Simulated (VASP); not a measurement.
# A vacancy on the O site in KTaO3, part 5 of 11

Aim: the formation energy and local structure of a vacancy on the O site in KTaO3. The start is a cell from a database of measured crystal structures.

VASP 6.6.1, plane waves and PAW; the level of theory is named at each step.

So far. Step 2 (Relaxing the host crystal): The run ended after 3 ionic steps, 0.044 eV below its first step, once forces and stress met EDIFFG = -0.02. Step 4 (The supercell without the defect): The perfect cell has a gap of 2.03 eV on this mesh, with its valence-band top at 0.449 eV, and charged states follow.

### Step 5. Relaxing the atoms

This step: PBE, spin-polarised, with small moments to start from; plane waves and PAW (O) (VASP 6.6.1).

System of this step: O2. The cell holds 2 atoms: 2 O. Its edges and angles: a = 11.000 Å, b = 11.500 Å, c = 14.000 Å, α = 90.0°, β = 90.0°, γ = 90.0°. Vacuum lies along a, b and c.

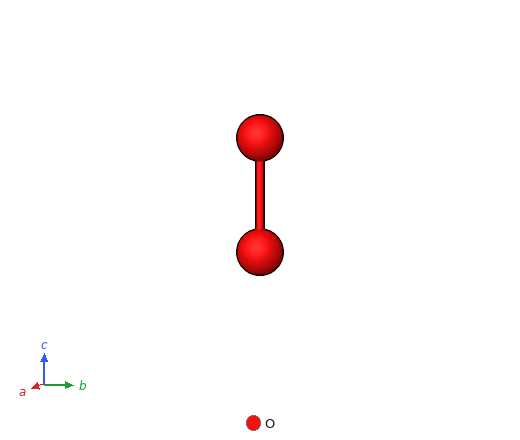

The cell of this step (oxygen red).

The reference for O is the O2 molecule, relaxed in a box at the cutoff of the large cell.

INCAR

```
SYSTEM = O
PREC = Normal
ENCUT = 400
EDIFF = 1E-05
NELM = 120
ISMEAR = 0
SIGMA = 0.01
LREAL = Auto
ALGO = Fast
GGA = PE
NBANDS = 15
ISPIN = 2
MAGMOM = 1 1
LORBIT = 11
LWAVE = .FALSE.
LCHARG = .FALSE.
NCORE = 4
LASPH = .TRUE.
IBRION = 2
NSW = 20
ISIF = 2
EDIFFG = -0.03
POTIM = 0.4
MAXMIX = 40
ISYM = 0
```

POSCAR

```
O
1.0
   11.0000000000      0.0000000000      0.0000000000
    0.0000000000     11.5000000000      0.0000000000
    0.0000000000      0.0000000000     14.0000000000
O
2
Direct
    0.5000000000      0.5000000000      0.4567857100
    0.5000000000      0.5000000000      0.5432142900
```

KPOINTS

```
Automatic mesh
0
Gamma
1 1 1
0 0 0
```

PAW data sets: O (PBE family, release 64).

The run is started by

```console
> mpirun -np 4 vasp_gam
```

What it wrote:

```text
[banner, memory and clock lines left out]
running    4 mpi-ranks, on    1 nodes
 distrk:  each k-point on    4 cores,    1 groups
 distr:  one band on    4 cores,    1 groups

 POSCAR found type information on POSCAR O
 POSCAR found :  1 types and       2 ions
|                                                                             |
|               ----> ADVICE to this user running VASP <----                  |
|                                                                             |
|     You have a (more or less) 'small supercell' and for smaller cells       |
|     it is recommended to use the reciprocal-space projection scheme!        |
|     The real-space optimization is not efficient for small cells and it     |
|     is also less accurate ...                                               |
|     Therefore, set LREAL=.FALSE. in the INCAR file.                         |
|                                                                             |

 LDA part: xc-table for (Slater+PW92), standard interpolation
 POSCAR, INCAR and KPOINTS ok, starting setup
 FFT: planning ... GRIDC
 FFT: planning ... GRID_SOFT
 FFT: planning ... GRID
 WAVECAR not read
 entering main loop
       N       E                     dE             d eps       ncg     rms          rms(c)
DAV:   1     0.136709407222E+03    0.13671E+03   -0.23906E+03    76   0.336E+02
DAV:   2     0.446899924705E+02   -0.92019E+02   -0.88184E+02   105   0.698E+01
DAV:   3    -0.665648074029E+01   -0.51346E+02   -0.50805E+02   120   0.679E+01
DAV:   4    -0.972597325454E+01   -0.30695E+01   -0.30639E+01    74   0.203E+01
DAV:   5    -0.979400309878E+01   -0.68030E-01   -0.68022E-01    82   0.308E+00    0.648E+00
RMM:   6    -0.949673540278E+01    0.29727E+00   -0.11060E+00    60   0.702E+00    0.308E+00
RMM:   7    -0.983995024027E+01   -0.34321E+00   -0.21181E-01    60   0.317E+00    0.157E+00
RMM:   8    -0.984741526819E+01   -0.74650E-02   -0.17667E-01    60   0.250E+00    0.410E-01
RMM:   9    -0.986056031505E+01   -0.13145E-01   -0.19864E-02    61   0.859E-01    0.247E-01
RMM:  10    -0.986259956914E+01   -0.20393E-02   -0.52209E-03    60   0.477E-01    0.979E-02
RMM:  11    -0.986282474228E+01   -0.22517E-03   -0.82116E-04    61   0.152E-01    0.379E-02
RMM:  12    -0.986294626947E+01   -0.12153E-03   -0.40102E-04    61   0.107E-01    0.252E-02
RMM:  13    -0.986310446262E+01   -0.15819E-03   -0.78046E-05    60   0.473E-02    0.818E-03
RMM:  14    -0.986314461677E+01   -0.40154E-04   -0.13119E-05    52   0.199E-02    0.398E-03
RMM:  15    -0.986323694145E+01   -0.92325E-04   -0.64296E-06    48   0.122E-02    0.295E-03
RMM:  16    -0.986334318471E+01   -0.10624E-03   -0.54891E-06    48   0.983E-03    0.230E-03
RMM:  17    -0.986339953255E+01   -0.56348E-04   -0.37145E-06    46   0.714E-03    0.170E-03
RMM:  18    -0.986344969871E+01   -0.50166E-04   -0.31499E-06    46   0.623E-03    0.131E-03
RMM:  19    -0.986347884293E+01   -0.29144E-04   -0.18335E-06    42   0.486E-03    0.698E-04
RMM:  20    -0.986349321048E+01   -0.14368E-04   -0.10803E-06    43   0.412E-03    0.593E-04
RMM:  21    -0.986351101771E+01   -0.17807E-04   -0.98249E-07    43   0.397E-03    0.436E-04
RMM:  22    -0.986352075879E+01   -0.97411E-05   -0.61950E-07    41   0.338E-03
   1 F= -.98635208E+01 E0= -.98635208E+01  d E =-.986352E+01  mag=     2.0000
 curvature:   0.00 expect dE= 0.000E+00 dE for cont linesearch  0.000E+00
 trial: gam= 0.00000 g(F)=  0.288E+00 g(S)=  0.000E+00 ort = 0.000E+00 (trialstep = 0.100E+01)
 search vector abs. value=  0.288E+00
 bond charge predicted
       N       E                     dE             d eps       ncg     rms          rms(c)
DAV:   1    -0.940996823773E+01    0.45354E+00   -0.67641E+01    88   0.530E+01    0.312E+00
RMM:   2    -0.938974919145E+01    0.20219E-01   -0.79377E-01    60   0.637E+00    0.112E+00
RMM:   3    -0.945447447033E+01   -0.64725E-01   -0.21808E-01    60   0.296E+00    0.629E-01
RMM:   4    -0.945851768142E+01   -0.40432E-02   -0.31627E-02    60   0.109E+00    0.248E-01
RMM:   5    -0.946509517951E+01   -0.65775E-02   -0.31467E-03    60   0.381E-01    0.782E-02
RMM:   6    -0.946597982381E+01   -0.88464E-03   -0.49383E-04    60   0.141E-01    0.269E-02
RMM:   7    -0.946638493378E+01   -0.40511E-03   -0.23143E-04    61   0.883E-02    0.165E-02
RMM:   8    -0.946676717912E+01   -0.38225E-03   -0.39019E-05    59   0.364E-02    0.871E-03
RMM:   9    -0.946698816311E+01   -0.22098E-03   -0.14992E-05    53   0.206E-02    0.450E-03
RMM:  10    -0.946719742587E+01   -0.20926E-03   -0.23561E-05    55   0.213E-02    0.454E-03
RMM:  11    -0.946728844095E+01   -0.91015E-04   -0.84466E-06    50   0.117E-02    0.194E-03
RMM:  12    -0.946732632647E+01   -0.37886E-04   -0.35657E-06    48   0.819E-03    0.152E-03
RMM:  13    -0.946734135303E+01   -0.15027E-04   -0.12557E-06    44   0.498E-03    0.573E-04
RMM:  14    -0.946734897014E+01   -0.76171E-05   -0.42204E-07    39   0.341E-03
   2 F= -.94673490E+01 E0= -.94673490E+01  d E =0.396172E+00  mag=     2.0000
[...]
3 F= -.98863776E+01 E0= -.98863776E+01  d E =-.228569E-01  mag=     2.0000
 curvature:  -0.12 expect dE=-0.433E-04 dE for cont linesearch -0.433E-04
 ZBRENT: interpolating
 opt :   0.1651  next Energy=    -9.886407 (dE=-0.229E-01)
 bond charge predicted
       N       E                     dE             d eps       ncg     rms          rms(c)
DAV:   1    -0.988640798723E+01   -0.31937E-04   -0.24905E-03    81   0.331E-01    0.185E-02
RMM:   2    -0.988641316498E+01   -0.51778E-05   -0.46540E-05    53   0.445E-02
   4 F= -.98864132E+01 E0= -.98864132E+01  d E =-.228924E-01  mag=     2.0000
 curvature:  -0.08 expect dE=-0.291E-06 dE for cont linesearch -0.291E-06
 trial: gam= 0.00000 g(F)=  0.352E-05 g(S)=  0.000E+00 ort =-0.101E-02 (trialstep = 0.833E+00)
 search vector abs. value=  0.352E-05
 reached required accuracy - stopping structural energy minimisation
```

Wall time 22 s (4 MPI ranks of Intel Xeon 6975P-C (Granite Rapids), shared host); peak memory 1.1 GiB; 85 s of CPU time.

From OUTCAR (step 5):

```text
   k-points           NKPTS =      1   k-points in BZ     NKDIM =      1   number of bands    NBANDS=     15

   ENCUT  =  400.0 eV  29.40 Ry    5.42 a.u.  17.94 18.75 22.83*2*pi/ulx,y,z

   NELECT =      12.0000    total number of electrons

 E-fermi :  -6.9215

 spin component 1
 k-point     1 :       0.0000    0.0000    0.0000
  band No.  band energies     occupation
    ...
      3     -13.3897      1.00000
      4     -13.2759      1.00000
      5     -13.2743      1.00000
      6      -6.9721      1.00000
      7      -6.9703      1.00000
      8      -0.2952      0.00000
      9       0.3982      0.00000
     10       0.5058      0.00000
     11       0.8351      0.00000
     12       0.9245      0.00000
    ...

 spin component 2
 k-point     1 :       0.0000    0.0000    0.0000
  band No.  band energies     occupation
      1     -31.2678      1.00000
      2     -18.8609      1.00000
      3     -12.4928      1.00000
      4     -11.4156      1.00000
      5     -11.4147      1.00000
      6      -4.6759      0.00000
      7      -4.6750      0.00000
      8      -0.1940      0.00000
      9       0.5318      0.00000
     10       0.5708      0.00000
    ...

  Total       -1.5623861     -1.5257095     -1.1935098      0.0000048     -0.0000033      0.0000251
  in kB       -1.4134498     -1.3802694     -1.0797371      0.0000043     -0.0000030      0.0000227
  external PRESSURE =      -1.2911521 kB  Pullay stress =       0.0000000 kB

 POSITION                                       TOTAL-FORCE (eV/Angst)
 -----------------------------------------------------------------------------------
      5.50000      5.75000      6.38270         0.000019     -0.000005      0.006756
      5.50000      5.75000      7.61730        -0.000019      0.000005     -0.006756
 -----------------------------------------------------------------------------------
    total drift:                                0.000049     -0.000047     -0.000060

  FREE ENERGIE OF THE ION-ELECTRON SYSTEM (eV)
  ---------------------------------------------------
  free  energy   TOTEN  =        -9.8864131650 eV

  energy  without entropy=       -9.8864131650  energy(sigma->0) =       -9.88641316

 magnetization (x)
# of ion       s       p       d       tot
------------------------------------------
    1        0.010   0.805   0.000   0.816
    2        0.010   0.805   0.000   0.816
--------------------------------------------------
tot          0.020   1.611   0.000   1.631

[... 1 part as in an earlier step ...]

[... 7 further parts left out ...]
```

CONTCAR:

```
O
   1.00000000000000
    11.0000000000000000    0.0000000000000000    0.0000000000000000
     0.0000000000000000   11.5000000000000000    0.0000000000000000
     0.0000000000000000    0.0000000000000000   14.0000000000000000
  O
     2
Direct
     0.5000000096315624    0.4999999946786647    0.4559070728618516
     0.4999999903684377    0.5000000053213353    0.5440929271381485
```

The steps of the relaxation:

```
step  energy less that of the first step (eV)  largest force (eV/Å)
   1                                   0.0000                1.9305
   2                                   0.3962                5.8222
   3                                  -0.0229                0.0675
   4                                  -0.0229                0.0068
```

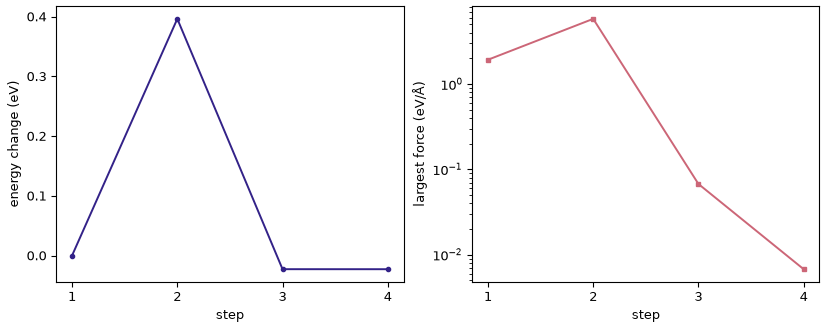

Energy and largest force along the relaxation.

The atoms that moved most (Å):

```
atom     dx     dy      dz  length
  O1  0.000  0.000  -0.012   0.012
  O2  0.000  0.000   0.012   0.012
```

The relaxed structure:

```xyz
2
Lattice="11.0000 0.0000 0.0000 0.0000 11.5000 0.0000 0.0000 0.0000 14.0000" Properties=species:S:1:pos:R:3
O     5.5000    5.7500    6.3827
O     5.5000    5.7500    7.6173
```

Numbers from this step:

- electronic cycles: 47
- electrons: 12
- free energy (TOTEN): -9.886 eV
- moment of the cell, from the last line of the log: 2 μB
- gap between the highest filled and lowest empty level: 2.294 eV

Spin moment in the PAW sphere by atom:

```
atom  spin moment in the PAW sphere (μB)
  O1                               0.816
  O2                               0.816
```

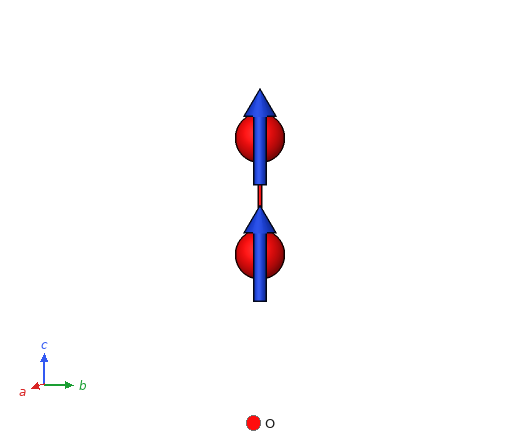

Spin moment in the PAW sphere as arrows, the longest 0.816 μB. Up and down stand for the sign. Arrows give size and sign along the axis of quantisation, drawn up and down the page.

The run ended after 4 ionic steps, 0.023 eV below its first step, once the forces on the free atoms met EDIFFG = -0.03.

Energy at zero smearing: -9.88641 eV.

[end of part 5 of 11]

[Lines on the potential files, build, host, timing and source positions are cut from VASP's logs without a mark.]

[Logs are printed without paths, hosts, clocks, repeated set-up lines and the standing remarks that a program may print on its own settings, such as how far it seeks lower states.]

[Hosts, paths, dates, database ids (printed as entryN), source tags and the programs' standing remarks are cut or masked in the printed files.]

[Runs that stopped without an error message from VASP are left out.]

[In band tables of VASP the shares of atoms and orbitals are scaled to a sum of 1 inside the atoms' spheres.]
